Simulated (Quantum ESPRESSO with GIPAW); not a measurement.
# Chemical-shift anisotropy of ¹⁹F in ClF

ClF in the monoclinic space group P2₁/c. Shieldings were computed by the GIPAW method with PBEsol in Quantum ESPRESSO, after the atoms had been relaxed in the given cell. The plot shows what the F site would give in a powder that doesn't spin, from the shielding tensor alone; couplings to other nuclei are left out, and 2.6 ppm of broadening is added. No reference line is used, so all values count from the isotropic shift.

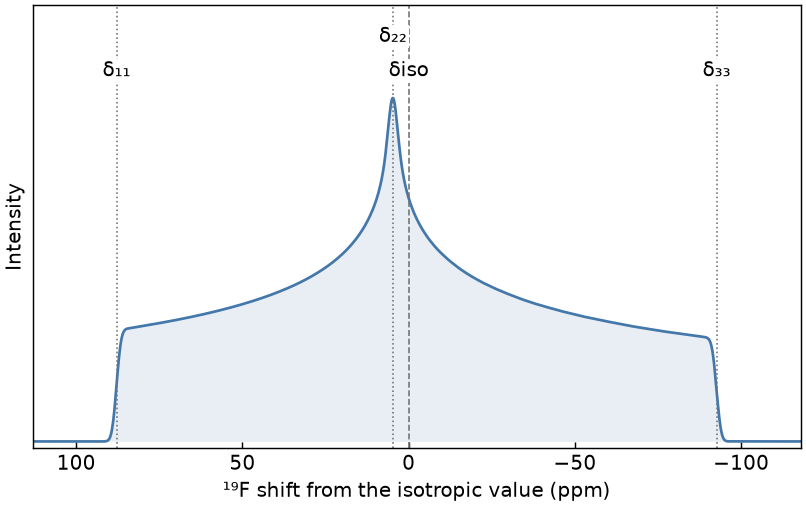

Each F atom has one Cl at 1.69 Å. The pattern's two ends give δ₁₁ = 87.9 ppm and δ₃₃ = −92.6 ppm, its peak δ₂₂ = 4.8 ppm. The span is 180.5 ppm. Fast spinning at the magic angle would gather all this into one line at zero, the mean of the three. The most shielded direction (δ₃₃) points along the short bond to Cl. The run says nothing on whether this crystal structure is the stable one.

Measured cost of this study's runs, whether or not they are used above (PBEsol, ClF, 8 atoms, k-mesh 5×7×5, cutoff 55 Ry), all on 4 MPI ranks of Arm Neoverse V1, shared host:

| program | run | wall time |
| --- | --- | --- |
| Quantum ESPRESSO | SCF | 1.8 min |
| Quantum ESPRESSO's gipaw.x | NMR shieldings | 24 min |

Each time is that of one step. Some steps read the files of earlier runs, which need not all be listed here.

[This study's Quantum ESPRESSO runs used a patched development version (8.0dev).]
